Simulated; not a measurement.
# Optical spectrum of C, level by level, part 2 of 2

Settings are changed, step by step, from a base run on C.

DFT, PBE, plane-wave PAW, default files, scalar-relativistic, independent-particle optical response without local fields.

So far. Step 4 (Settings drawn wide): The strongest peak stays at 4.04 eV, at 2.1 times the base run's time.

## (7) Uniaxial strain, x -4.0 %

Deforming the cell changes overlaps and with them gaps and oscillator strengths.

Contents of input.yaml:

```yaml
crystal:
  lattice:
    - [2.3679702936, 0.0, 0.0]
    - [1.1839851468, 2.1361691975, 0.0]
    - [0.0, 0.0, 15.0]
  atoms:
    - { symbol: C, position: [0.0, 0.0, 0.5000001005] }
    - { symbol: C, position: [0.6666666667, 0.6666666667, 0.4999998995] }
kpoints:
  mp_grid: { grid: [17, 17, 1] }
scf:
  occupations: { method: fermi_dirac, width: 0.1 }
hamiltonian:
  xc: pbe
  pseudopotentials: { kind: paw }
output:
  optics:
    e_range: [0, 10]
    de: 0.05
    sigma: 0.05
    drude_damping: 0.03
    nscf_kmesh: { grid: [30, 30, 1] }
    bands: { spectra_wanted_up_to: 10 }
```

On the command line:

```
dft run input.yaml --threads 4 --pin off --max-ram 8192MiB --backend cpu --events-out ev --progress --plain --runs-dir out
```

Numbers of over 12 decimals in the logs are rounded to 6 here.

The program printed:

```text
[...]
Crystal: 2 atoms, lattice volume = 75.876 Å³
Basis set: ecut = 420 eV, 1419 PW (Γ)
Bands: 8, of which v1, the nominal top of the filled ones, is band 4 counted from 1 (3 counted from 0)
[...]
k-points: 81 of 289
[...]
SCF 1 converged in 7 iterations: F = -501.783158 eV  dr2 = 3.88e-12
[...]
SCF converged after 7 iterations
Free energy (F): -501.783158 eV
[...]
Fermi energy:    -1.477738 eV
[...]
(head of the table of spectra)
# intraband_term = drude
# n_periodic_directions = 2
[...]
# eps1_interband_at_0_completed(xx yy zz) = 22.409656 18.578745 1.396144
# k_sum = mesh_cells
# eps2_relative_error = 0.0016
# drude_weight_relative_error = 0.0115
# eps1_interband_at_0_relative_error = 0.0037
# f_sum_interband_n_eff(xx yy zz) = 6.159587 6.196052 4.013714
# f_sum_interband_n_eff_momentum_only(xx yy zz) = 6.859183 6.958253 5.214328
# fermi_ev = -1.474611
# fermi_mp_grid = 30 30 1
# fermi_mp_shift = 0 0 0
# occupation_method = fermi_dirac
# smearing_width_ev = 1e-1
# drude_damping_ev = 3e-2
[...]
# drude_plasma_energy_ev(xx yy zz) = 0.766074 0.696602 0.000000
# f_sum_intraband_n_eff(xx yy zz) = 0.032295 0.026703 0.000000
# f_sum_n_eff(xx yy zz) = 6.191882 6.222755 4.013714 of n_electrons = 8.000000
```

Elapsed: 23 s, on 4 threads of Arm Neoverse V1, shared host; peak memory 1 GiB.

This step gave:

- strongest absorbance peak: 3.986 eV
- peak absorbance: 14.48 %
- spectra valid up to: 16.26 eV
- program's estimate of the k-sum error in Im epsilon: 0.16 %
- electrons in the f-sum: 6.192

The atoms keep their fractional positions in the strained cell; they aren't relaxed.

The strongest peak goes from 4.04 to 3.99 eV, at 2.6 times the base run's time.

## (8) Functional r2SCAN

r2SCAN is a meta-GGA; through the kinetic-energy density it tends to open gaps somewhat over a GGA.

This step: DFT, r2SCAN, plane-wave PAW, default files, scalar-relativistic, independent-particle optical response without local fields.

input.yaml, the sections that differ from step 7:

```yaml
crystal:
  lattice:
    - [2.4666357225, 0.0, 0.0]
    - [1.2333178612, 2.1361691975, 0.0]
    - [0.0, 0.0, 15.0]
  atoms:
    - { symbol: C, position: [0.0, 0.0, 0.5000001005] }
    - { symbol: C, position: [0.6666666667, 0.6666666667, 0.4999998995] }
kpoints:
  mp_grid: { grid: [16, 16, 1] }
hamiltonian:
  xc: r2scan
  pseudopotentials: { kind: paw }
# scf, output: as in step 7
```

The program printed:

```text
[...]
Crystal: 2 atoms, lattice volume = 79.037 Å³
Basis set: ecut = 500 eV, 2053 PW (Γ), exchange–correlation on 72×72×480 points (64 copies of the dense FFT grid, shifted against one another)
Bands: 8, of which v1, the nominal top of the filled ones, is band 4 counted from 1 (3 counted from 0)
[...]
k-points: 30 of 256
[...]
SCF 1 converged in 8 iterations: F = -503.301027 eV  dr2 = 2.37e-12
[...]
SCF converged after 8 iterations
Free energy (F): -503.301027 eV
[...]
Fermi energy:    -1.776615 eV
[...]
(head of the table of spectra)
# intraband_term = drude
# n_periodic_directions = 2
[...]
# eps1_interband_at_0_completed(xx yy zz) = 20.346462 20.346462 1.373545
# k_sum = mesh_cells
# eps2_relative_error = 0.0018
# drude_weight_relative_error = 0.0013
# eps1_interband_at_0_relative_error = 0.0037
# f_sum_interband_n_eff(xx yy zz) = 6.438068 6.438068 4.039120
# f_sum_interband_n_eff_momentum_only(xx yy zz) = 6.620999 6.620999 4.791466
# fermi_ev = -1.773372
# fermi_mp_grid = 30 30 1
# fermi_mp_shift = 0 0 0
# occupation_method = fermi_dirac
# smearing_width_ev = 1e-1
# drude_damping_ev = 3e-2
[...]
# drude_plasma_energy_ev(xx yy zz) = 0.730459 0.730459 0.000000
# f_sum_intraband_n_eff(xx yy zz) = 0.030585 0.030585 0.000000
# f_sum_n_eff(xx yy zz) = 6.468653 6.468653 4.039120 of n_electrons = 8.000000
```

It took 17 s on 4 threads; peak memory 0.96 GiB; 64 s of CPU time.

This step gave:

```
strongest absorbance peak                           : 4.311 eV
peak absorbance                                     : 13.94 %
bands summed                                        : 16
spectra valid up to                                 : 15.93 eV
program's estimate of the k-sum error in Im epsilon : 0.18 %
electrons in the f-sum                              : 6.469
```

The absorbance of the free sheet has structure finer than the step of the table below, so its rows give means over 0.5 eV, whole bins alone (the curve runs from 0.3 to 10 eV). Peaks (eV: height): base run 4.05: 13.8; functional r2SCAN 4.30: 13.9.

The runs together. Absorbance of the free sheet against photon energy; means over each step:

| photon energy (eV) | base run (%) | functional r2SCAN (%) |
| --- | --- | --- |
| 1.0 | 2.35 | 2.33 |
| 1.5 | 2.56 | 2.52 |
| 2.0 | 2.86 | 2.77 |
| 2.5 | 3.33 | 3.15 |
| 3.0 | 4.12 | 3.76 |
| 3.5 | 5.70 | 4.81 |
| 4.0 | 9.84 | 7.49 |
| 4.5 | 5.33 | 8.91 |
| 5.0 | 3.12 | 4.26 |
| 5.5 | 2.07 | 2.73 |
| 6.0 | 1.46 | 1.90 |
| 6.5 | 1.06 | 1.38 |
| 7.0 | 0.794 | 1.03 |
| 7.5 | 0.605 | 0.785 |
| 8.0 | 0.468 | 0.610 |
| 8.5 | 0.367 | 0.480 |
| 9.0 | 0.291 | 0.382 |
| 9.5 | 0.233 | 0.308 |

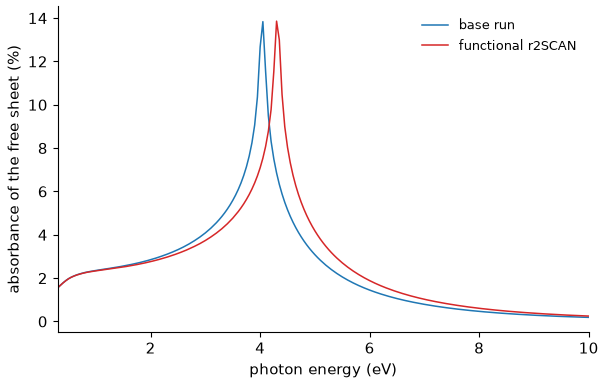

Absorbance of the free sheet, plotted against photon energy.

The strongest peak goes from 4.04 to 4.31 eV, at 1.9 times the base run's time.

## (9) Results

| Property | Result |
| --- | --- |
| strongest absorbance peak | 4.04 eV |
| peak absorbance | 13.9 % |

In words: In the base run the highest peak of the absorbance, the carriers’ rise at the lowest energies apart, is 13.9 % of normally incident light, at 4.04 eV (E ∥ x, up to 10 eV). The carriers' damping of 0.03 eV is typed, not computed; it shapes the response at the lowest energies. In the base run the cell is 15.0 Å high, and the in-plane polarisability is (ε − 1) times that height over 4π; a run in another cell uses its own height. The bands touch at points that the ground state's mesh misses, so this is a semimetal, and its carriers come from the smearing. The Fermi-Dirac width of 0.1 eV acts as an electron temperature of 1200 K in the carriers' term.

[Logs are printed without paths, hosts, clocks, repeated set-up lines and the standing remarks that a program may print on its own settings, such as how far it seeks lower states.]

[Hosts, paths, dates, database ids (printed as entryN), source tags and the programs' standing remarks are cut or masked in the printed files.]
